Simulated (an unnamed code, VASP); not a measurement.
# Cross-check of HfBe2 between VASP and the unnamed code

Wanted: the spread between two codes on one cell, functional and k mesh. The cell comes out of the VASP series on this material, whose earlier steps may have relaxed, scaled or displaced it; both programs get it as it stands.

Main program and level: unnamed code; plane waves, with VASP 6.6.1 beside it; relaxation of cell and atoms at PBEsol with D3(BJ).

### 1. The structure

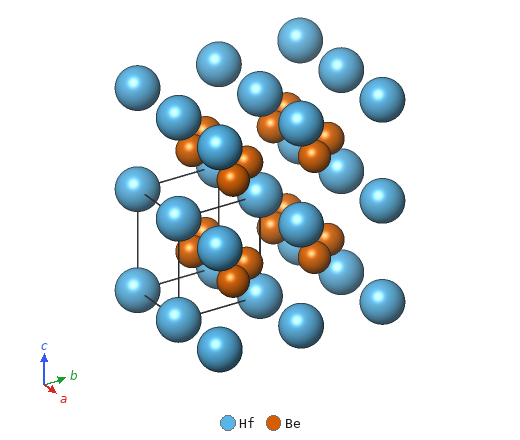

Start, viewed slightly off an axis; hafnium blue, beryllium orange. 2×2×2 cells are drawn. Some periodic images of atoms are drawn too.

As a file:

```cif
data_structure
_symmetry_space_group_name_H-M 'P 1'
_symmetry_Int_Tables_number 1
_cell_length_a 3.7147
_cell_length_b 3.7147
_cell_length_c 3.1132
_cell_angle_alpha 90.000
_cell_angle_beta 90.000
_cell_angle_gamma 120.000
_cell_volume 37.20
loop_
_atom_site_label
_atom_site_type_symbol
_atom_site_fract_x
_atom_site_fract_y
_atom_site_fract_z
_atom_site_occupancy
Hf1 Hf 0.00000 0.00000 0.00000 1
Be2 Be 0.66667 0.33333 0.50000 1
Be3 Be 0.33333 0.66667 0.50000 1
```

### 2. The unnamed code: relaxation of cell and atoms, PBEsol with D3(BJ)

The unnamed code runs on its default PAW (the set named soft_2) files.

The relaxed volume is the usual yardstick between codes: its relative difference is about their pressure difference at one cell divided by the bulk modulus.

Contents of input.yaml:

```yaml
crystal:
  lattice:
    - [3.7146952802, 0.0, 0.0]
    - [-1.85734764, 3.2170204799, 0.0]
    - [0.0, 0.0, 3.1132242027]
  atoms:
    - { symbol: Hf, position: [0.0, 0.0, 0.0] }
    - { symbol: Be, position: [0.6666666667, 0.3333333333, 0.5] }
    - { symbol: Be, position: [0.3333333333, 0.6666666667, 0.5] }
hamiltonian:
  xc: pbesol
  pseudopotentials: { kind: paw }
  dispersion: d3bj
kpoints:
  mp_grid: { grid: [12, 12, 12] }
scf:
  occupations: { method: methfessel_paxton, width: 0.15 }
relax:
  f_tol: 0.01
  max_steps: 60
  cell: { stress_tol: 0.05 }
output:
  forces: true
  stress: true
```

Launch:

```sh
> dft run input.yaml --threads 4 --pin off --max-ram 9216MiB --backend cpu --events-out ev --progress --plain --runs-dir out
```

Numbers of over 12 decimals in the logs are rounded to 6 here.

The log of the run:

```text
Engine: dft, aarch64-unknown-linux-gnu
Pseudopotentials: kind: paw
Pseudopotential: Hf, paw, valence charge 26, recommended cutoff 420 eV (normal), Hf.paw
Pseudopotential: Be, paw, valence charge 2, recommended cutoff 420 eV (normal), Be.paw
Functional definition: PBEsol
  exchange = pbesol_x
  correlation = pbesol_c
Crystal: 3 atoms, lattice volume = 37.204 Å³
Basis set: ecut = 420 eV, 707 PW (Γ), exchange–correlation on 50×50×48 points (8 copies of the dense FFT grid, shifted against one another)
Bands: 19, of which v1, the nominal top of the filled ones, is band 15 counted from 1 (14 counted from 0)
Symmetry: 24 space group operations
Space group: P6/mmm (ITA 191), of the structure as read, at distance tolerance 3.3e-5 Å
k-points: 133 of 1728
Non-local potential: Hf, projectors of the file, l = 0: 3, l = 1: 2, l = 2: 2, l = 3: 3
Non-local potential: Be, projectors of the file, l = 0: 2, l = 1: 2, l = 2: 1
PAW form: soft (Blöchl's): semilocal exchange-correlation on the pseudo side does not see the compensation charge
PAW frozen core: Hf, regenerated for the run's functional, and the local potential with it (the file was generated under x = pbe(κ = 0.804, μ = 0.219515), c = pbe(β = 0.066725))
PAW frozen core: Be, regenerated for the run's functional, and the local potential with it (the file was generated under x = pbe(κ = 0.804, μ = 0.219515), c = pbe(β = 0.066725))
PAW one-centre angular grid: Hf, 590 points (default); XC on 64 Gauss nodes
PAW one-centre angular grid: Be, 110 points (default); XC on 64 Gauss nodes
Initial density: superposition of atomic densities (neutral atoms: chi_scale 0, normalization atom), corrected by the library's trained network
Initial wavefunctions: pseudopotential atomic-orbital guess
Functional: x = pbesol(κ = 0.804, μ = 0.123457), c = pbesol(β = 0.046)
SCF iter   1: F=—  HF=-15780.303762 eV  |F-HF|=—  |Δ(HF+E_count)|=         —  Δρ=7.09e-3  dr2=2.86e-2  ethr=1.77e-3  ⟨swp⟩=5.0  Hψ=10676  notcnv=0
preconditioner: auto → none  [metal: Δε(μ)=0.033 eV  Ē_g=16.341 eV  σ=0.150 eV  W_gap=0.19  n_scr=8 (ndim 8)  ℏωp=32.2 eV  f_vac=0.000  D(μ)=1.71/eV (n_scr^D=20)  sad-step TF]
SCF iter   2: F=—  HF=-15780.298411 eV  |F-HF|=—  |Δ(HF+E_count)|=   5.35e-3  S|Δr|=    0.00e0  Δρ=4.18e-3  dr2=9.71e-3  ethr=9.55e-5  ⟨swp⟩=1.0  Hψ=3591  notcnv=0
SCF iter   3: F=—  HF=-15780.295886 eV  |F-HF|=—  |Δ(HF+E_count)|=   2.53e-3  S|Δr|=    0.00e0  Δρ=8.20e-4  dr2=3.68e-4  ethr=3.24e-5  ⟨swp⟩=2.9  Hψ=4236  notcnv=0  defer=3
SCF iter   4: F=—  HF=-15780.295545 eV  |F-HF|=—  |Δ(HF+E_count)|=   3.41e-4  S|Δr|=    0.00e0  Δρ=2.46e-4  dr2=1.27e-5  ethr=1.23e-6  ⟨swp⟩=2.0  Hψ=4513  notcnv=0
SCF iter   5: F=—  HF=-15780.295561 eV  |F-HF|=—  |Δ(HF+E_count)|=   1.58e-5  S|Δr|=    0.00e0  Δρ=4.35e-5  dr2=7.75e-7  ethr=4.22e-8  ⟨swp⟩=2.0  Hψ=4408  notcnv=0
SCF iter   6: F=—  HF=-15780.295560 eV  |F-HF|=—  |Δ(HF+E_count)|=   9.49e-7  S|Δr|=    0.00e0  Δρ=1.29e-5  dr2=1.02e-7  ethr=3.33e-10  ⟨swp⟩=4.7  Hψ=9606  notcnv=0
SCF iter   7: F=-15780.295560 eV  HF=-15780.295560 eV  |F-HF|=2.11e-10  |Δ(HF+E_count)|=   4.12e-8  S|Δr|=    0.00e0  Δρ=2.64e-6  dr2=8.15e-10  ethr=3.33e-10  ⟨swp⟩=4.0  Hψ=8575  notcnv=0
SCF 1 converged in 7 iterations: F = -15780.295560 eV  dr2 = 8.15e-10
  greatest PAW one-centre occupation: 0.998 electrons in one spin orbital (limit 2), on the Hf atom at site 0 (counted from 0), in its partial waves of l = 3
relax step   1: F+E_penalty+E_count = -15780.29555965 eV  Δ(F+E_penalty+E_count) = +0.000e0 eV  max|allowed force component| = 4.780e-17 eV/Å  Δτ_max = 0.0000 Å  P = -0.135 GPa  Ω = 37.204 Å³  (7 SCF iters, dr2 threshold 1.00e-7 eV, accepted)
[...]
relax step   2: F+E_penalty+E_count = -15780.29558807 eV  Δ(F+E_penalty+E_count) = -2.842e-5 eV  max|allowed force component| = 9.252e-17 eV/Å  Δτ_max = 0.0000 Å  P = +0.065 GPa  Ω = 37.150 Å³  energy of the carried Pulay correction = +1.171e-5 eV  (4 SCF iters, dr2 threshold 7.07e-8 eV, accepted)
[...]
relax step   3: F+E_penalty+E_count = -15780.29558773 eV  Δ(F+E_penalty+E_count) = +3.373e-7 eV  max|allowed force component| = 6.322e-17 eV/Å  Δτ_max = 0.0000 Å  P = -0.007 GPa  Ω = 37.168 Å³  energy of the carried Pulay correction = +7.336e-6 eV  (3 SCF iters, dr2 threshold 2.61e-8 eV, accepted)
[...]
relax step   4: F+E_penalty+E_count = -15780.29558020 eV  Δ(F+E_penalty+E_count) = +7.535e-6 eV  max|allowed force component| = 6.168e-17 eV/Å  Δτ_max = 0.0000 Å  P = -0.008 GPa  Ω = 37.168 Å³  stress off target by 3.39e-2 GPa  SCF on the basis re-selected at this cell (its energy is not comparable with the rows above)  (4 SCF iters)
basis re-selected at this cell: Δ(F+E_penalty+E_count) = +7.535e-6 eV, ΔP = -0.000 GPa vs the last step (what re-selecting the basis moved, of the pressure what is left beyond the Pulay correction that the steps carried, after the strain that the cell walked since its last selection, with what the two solves' SCF thresholds leave and, on support functions, any second-order correction that the steps lacked; it is no m [...]
SCF converged after 4 iterations
Stability not checked: this state was not tested for a lower state beside it, because cold or Methfessel-Paxton smearing, or corrected tetrahedra, fill the levels in a way that the test cannot read (fill_not_monotonic; see scf.lower_state_search)
Free energy (F): -15780.295580 eV
Harris-Foulkes:  -15780.295580 eV  (|F-HF|=1.09e-11)
Internal energy: -15780.295452 eV  (E = F + TS)
E sigma→0 (E₀):  -15780.295548 eV
Entropy (-TS):   -0.000128 eV (-0.043 meV/atom)
Fermi energy:    14.236753 eV
--- Per-component energies (eV) ---
  E_band       = -46.138522
  E_kinetic    = 465.891023
  E_local      = -6075.923492  (includes V_loc(G=0)·N_el)
  E_nonlocal   = -1228.410147
  E_hartree    = 2842.056655
  E_xc         = -337.194435
  E_vxc        = -307.875077  (∫ρ·V_xc dr)
  E_paw        = -6922.187075  (= ΣΔE_a)
  E_vpaw       = 1416.065815  (= ΣTr[D̂ρ^β])
  E_aug_tail   = -0.000002  (compensation charges beyond the density's cutoff)
  E_ewald      = -4524.698201
  E_disp       = -1.099933  (pairwise vdW)
  E_core_change = 1.270154  (= ΣΔE_core)
  E_smearing   = -0.000128  (= −TS)
  E_closure    = 0.000000  (closes the sum)
  Σ components = -15780.295580   (vs F -15780.295580, Δ=0.00e0)
--- Forces (eV/Å), atoms counted from 1 ---
  atom   1  Hf     0.00000000     0.00000000     0.00000000
  atom   2  Be    -0.00000000     0.00000000    -0.00000000
  atom   3  Be     0.00000000    -0.00000000     0.00000000
  max |Σ_I F_I| component: 2.31e-18 eV/Å
--- Stress (GPa, compression-positive) ---
        0.005480      -0.000000       0.000000
       -0.000000       0.005480       0.000000
        0.000000       0.000000      -0.033885
  P = ⅓ Tr σ = -0.0076 GPa (-0.076 kbar)
--- Relaxed structure (3 steps of the walk, 3 accepted, 1 SCFs on fresh bases) ---
  F+E_penalty+E_count = -15780.29558020 eV   max|allowed force component| = 6.168e-17 eV/Å   (the final SCF, on the basis selected at the relaxed cell)
  cell:  # Å, volume = 37.1682 Å³
    - [3.712219, -5.769660592684924e-11, 0]
    - [-1.856109, 3.214876, 0]
    - [0, 0, 3.114392]
  atoms:
    - { symbol: Hf, position: [0, 0, 0] }
    - { symbol: Be, position: [0.666667, 0.333333, 0.500000] }
    - { symbol: Be, position: [0.333333, 0.666667, 0.500000] }
```

Elapsed: 8.5 s, on 4 threads of Arm Neoverse N1, shared host; peak memory 0.39 GiB.

### 3. VASP: relaxation of cell and atoms, PBEsol with D3(BJ)

The same cell, functional, mesh and smearing now go to VASP, with its own data sets and cutoff.

Lines of VASP's logs that name or quote its potential files are left out.

Contents of INCAR:

```
SYSTEM = HfBe2
PREC = Accurate
ENCUT = 450
EDIFF = 1E-06
NELM = 100
ISMEAR = 1
SIGMA = 0.15
LREAL = .FALSE.
ALGO = Normal
GGA = PS
IVDW = 12
NBANDS = 13
LASPH = .TRUE.
LORBIT = 11
LWAVE = .FALSE.
LCHARG = .FALSE.
KPAR = 4
IBRION = 2
NSW = 50
ISIF = 3
EDIFFG = -0.006
```

Contents of POSCAR:

```
HfBe2
1.0
    3.7146952802      0.0000000000      0.0000000000
   -1.8573476400      3.2170204799      0.0000000000
    0.0000000000      0.0000000000      3.1132242027
Hf Be
1 2
Direct
    0.0000000000      0.0000000000      0.0000000000
    0.6666666667      0.3333333333      0.5000000000
    0.3333333333      0.6666666667      0.5000000000
```

Contents of KPOINTS:

```
Automatic mesh
0
Gamma
12 12 12
0 0 0
```

Potentials, in the order of the species: Hf_pv and Be (PBE family, release 64).

Launch:

```sh
> mpirun -np 4 vasp_std
```

The log of the run:

```text
[banner, memory and clock lines left out]
running    4 mpi-ranks, on    1 nodes
 distrk:  each k-point on    1 cores,    4 groups
 distr:  one band on    1 cores,    1 groups

 POSCAR found type information on POSCAR HfBe
 POSCAR found :  2 types and       3 ions
|                                                                             |
|               ----> ADVICE to this user running VASP <----                  |
|                                                                             |
|     You enforced a specific xc type in the INCAR file but a different       |
|     [... a line on the potential file left out ...]
|     I HOPE YOU KNOW WHAT YOU ARE DOING!                                     |
|                                                                             |

 LDA part: xc-table for (Slater+PW92), standard interpolation
 POSCAR, INCAR and KPOINTS ok, starting setup
 FFT: planning ... GRIDC
 FFT: planning ... GRID_SOFT
 FFT: planning ... GRID
 WAVECAR not read
 entering main loop
       N       E                     dE             d eps       ncg     rms          rms(c)
DAV:   1     0.166900810833E+02    0.16690E+02   -0.65588E+03  3458   0.867E+02
DAV:   2    -0.196646279798E+02   -0.36355E+02   -0.34465E+02  4342   0.185E+02
DAV:   3    -0.208088260876E+02   -0.11442E+01   -0.11254E+01  4707   0.248E+01
DAV:   4    -0.208207511406E+02   -0.11925E-01   -0.11905E-01  4111   0.298E+00
DAV:   5    -0.208208981535E+02   -0.14701E-03   -0.14700E-03  4750   0.286E-01    0.530E+01
DAV:   6    -0.191298869304E+02    0.16910E+01   -0.27533E+00  4008   0.969E+00    0.371E+01
DAV:   7    -0.190428485716E+02    0.87038E-01   -0.14713E+00  4303   0.734E+00    0.635E+00
DAV:   8    -0.189641283513E+02    0.78720E-01   -0.38289E-01  3788   0.363E+00    0.651E-01
DAV:   9    -0.189625281635E+02    0.16002E-02   -0.17458E-02  4330   0.105E+00    0.351E-01
DAV:  10    -0.189624646365E+02    0.63527E-04   -0.56206E-04  4283   0.164E-01    0.257E-01
DAV:  11    -0.189624632163E+02    0.14202E-05   -0.67139E-05  4336   0.499E-02    0.356E-02
DAV:  12    -0.189624619400E+02    0.12763E-05   -0.74532E-06  4203   0.179E-02    0.207E-02
DAV:  13    -0.189624622757E+02   -0.33568E-06   -0.30255E-07  2264   0.414E-03
   1 F= -.20060978E+02 E0= -.20060955E+02  d E =-.200610E+02
 curvature:   0.00 expect dE= 0.000E+00 dE for cont linesearch  0.000E+00
 trial: gam= 0.00000 g(F)=  0.344E-50 g(S)=  0.114E-05 ort = 0.000E+00 (trialstep = 0.100E+01)
 search vector abs. value=  0.114E-05
 reached required accuracy - stopping structural energy minimisation
```

Hardware: 4 MPI ranks of Intel Xeon 6975P-C (Granite Rapids), shared host.

Parts of OUTCAR (step 3):

```text
ion  position               nearest neighbor table
   1  0.000  0.000  0.000-   2 2.65   3 2.65   2 2.65   3 2.65   3 2.65   3 2.65   2 2.65   2 2.65
                             2 2.65   2 2.65   3 2.65   3 2.65
   2  0.667  0.333  0.500-   3 2.14   3 2.14   3 2.14   1 2.65   1 2.65   1 2.65   1 2.65   1 2.65
                             1 2.65
   3  0.333  0.667  0.500-   2 2.14   2 2.14   2 2.14   1 2.65   1 2.65   1 2.65   1 2.65   1 2.65
                             1 2.65

  LATTYP: Found a hexagonal cell.
 ALAT       =     3.7146952802
 C/A-ratio  =     0.8380833333

 Subroutine GETGRP returns: Found 24 space group operations
 (whereof 24 operations were pure point group operations)

The static configuration has the point symmetry D_6h.

 Found    133 irreducible k-points:

   k-points           NKPTS =    133   k-points in BZ     NKDIM =    133   number of bands    NBANDS=     13

   dimension x,y,z NGX =    28 NGY =   28 NGZ =   24
   dimension x,y,z NGXF=    56 NGYF=   56 NGZF=   48

   ENCUT  =  450.0 eV  33.07 Ry    5.75 a.u.   6.43  6.43  5.38*2*pi/ulx,y,z

   NELECT =      14.0000    total number of electrons

 k-points in reciprocal lattice and weights: Automatic mesh
   0.00000000  0.00000000  0.00000000       0.001
   0.08333333  0.00000000  0.00000000       0.003
   0.16666667  0.00000000  0.00000000       0.003
   0.25000000  0.00000000  0.00000000       0.003
   0.33333333  0.00000000  0.00000000       0.003
   0.41666667  0.00000000  0.00000000       0.003
   0.50000000  0.00000000  0.00000000       0.002
   0.08333333  0.08333333  0.00000000       0.003
   0.16666667  0.08333333  0.00000000       0.007
[...]
0.33333333  0.25000000  0.50000000       0.007
   0.33333333  0.33333333  0.50000000       0.001

 average (electrostatic) potential at core
       1 -36.2915       2 -33.4256       3 -33.4256

 E-fermi :   4.7425

 k-point     1 :       0.0000    0.0000    0.0000
  band No.  band energies     occupation
    ...
      3     -24.5984      2.00000
      4      -3.4452      2.00000
      5       3.6403      2.00000
      6       3.6403      2.00000
      7       4.2461      2.00003
      8       8.7595      0.00000
      9       9.6008      0.00000
     10       9.6008      0.00000
     11      10.7231      0.00000
     12      10.7231      0.00000
    ...

 k-point     2 :       0.0833    0.0000    0.0000
  band No.  band energies     occupation
    ...
      3     -24.5973      2.00000
      4      -3.3335      2.00000
      5       3.4588      2.00000
      6       3.7148      2.00000
      7       4.2534      2.00004
      8       8.2267      0.00000
      9       9.5667      0.00000
     10      10.2566      0.00000
     11      10.3157      0.00000
     12      10.4551      0.00000
    ...

 k-point     3 :       0.1667    0.0000    0.0000
  band No.  band energies     occupation
    ...
      3     -24.5942      2.00000
      4      -3.0079      2.00000
      5       2.9913      2.00000
      6       3.9255      2.00000
      7       4.2577      2.00005
      8       7.5569     -0.00000
      9       9.4756      0.00000
     10       9.5560      0.00000
     11       9.9196      0.00000
     12      11.2524      0.00000
    ...

 Edisp (eV)   -1.09852

  Total       0.00594     0.00594     0.00062     0.00000    -0.00000     0.00000
  in kB       0.25580     0.25580     0.02657     0.00000    -0.00000     0.00000
  external pressure =        0.18 kB  Pullay stress =        0.00 kB

  energy-cutoff  :      450.00
  volume of cell :       37.20
      direct lattice vectors                 reciprocal lattice vectors
     3.714695280  0.000000000  0.000000000     0.269201085  0.155423319  0.000000000
    -1.857347640  3.217020480  0.000000000     0.000000000  0.310846638  0.000000000
     0.000000000  0.000000000  3.113224203     0.000000000  0.000000000  0.321210403

 POSITION                                       TOTAL-FORCE (eV/Angst)
 -----------------------------------------------------------------------------------
      0.00000      0.00000      0.00000        -0.000000      0.000000      0.000000
      1.85735      1.07234      1.55661        -0.000000     -0.000000      0.000000
     -0.00000      2.14468      1.55661         0.000000      0.000000     -0.000000
 -----------------------------------------------------------------------------------
    total drift:                               -0.000000      0.000000      0.000000

  FREE ENERGIE OF THE ION-ELECTRON SYSTEM (eV)
  ---------------------------------------------------
  free  energy   TOTEN  =       -20.0609779726 eV

  energy  without entropy=      -20.0609089138  energy(sigma->0) =      -20.06095495

 reached required accuracy - stopping structural energy minimisation

 total charge
# of ion       s       p       d       tot
------------------------------------------
    1        0.335   6.553   1.597   8.486
    2        0.473   0.724   0.000   1.197
    3        0.473   0.724   0.000   1.197
--------------------------------------------------
tot          1.282   8.001   1.597  10.880

[... 3 further parts left out ...]
```

CONTCAR:

```
HfBe2
   1.00000000000000
     3.7146952801999999    0.0000000000000000    0.0000000000000000
    -1.8573476400000000    3.2170204799000000    0.0000000000000000
     0.0000000000000000    0.0000000000000000    3.1132242027000001
  Hf              Be
     1     2
Direct
     0.0000000000000000    0.0000000000000000    0.0000000000000000
     0.6666666667000030    0.3333333332999970    0.5000000000000000
     0.3333333332999970    0.6666666667000030    0.5000000000000000
```

### 4. Comparison

Known differences besides the PAW data sets themselves: both relaxations stop at a tolerance, which leaves soft axes loose, and VASP keeps its plane-wave basis; the data sets hold 30 valence electrons in the unnamed code (default PAW (the set named soft_2) files) and 14 in VASP; the cutoff is 420 eV in the unnamed code and 450 eV in VASP; the unnamed code makes its cores anew for this functional, VASP keeps those of its PBE data sets; the unnamed code adds a Pulay correction to the stress that steers its cell, VASP none. Total energies have different zeros and are not compared.

Compared:

```tsv
quantity	unnamed code	VASP	difference
volume (Å³)	37.17	37.20	-0.10 %
edge a after relaxation, in the typed setting (Å)	3.712	3.715	-0.07 %
edge c after relaxation, in the typed setting (Å)	3.114	3.113	+0.04 %
```

The walks stopped with -0.01 GPa left in the unnamed code and 0.02 GPa in VASP; each walk ends within a tolerance, so the volume difference is uncertain by about these residues over the bulk modulus, most in soft cells.

### 5. Outcome

| Property | Result |
| --- | --- |
| difference in volume (relaxation of cell and atoms, PBEsol with D3(BJ)) | -0.096 % |

The difference in volume is -0.096 % (relaxation of cell and atoms, PBEsol with D3(BJ)), within the 1.2 % picked in this series as the mark of a large difference, as far as the stopping tolerances let one tell. How closely two codes agree says nothing of how well the functional describes the real material.

[Lines on the potential files, build, host, timing and source positions are cut from VASP's logs without a mark.]

[Logs are printed without paths, hosts, clocks, repeated set-up lines and the standing remarks that a program may print on its own settings, such as how far it seeks lower states.]

[Hosts, paths, dates, database ids (printed as entryN), source tags and the programs' standing remarks are cut or masked in the printed files.]
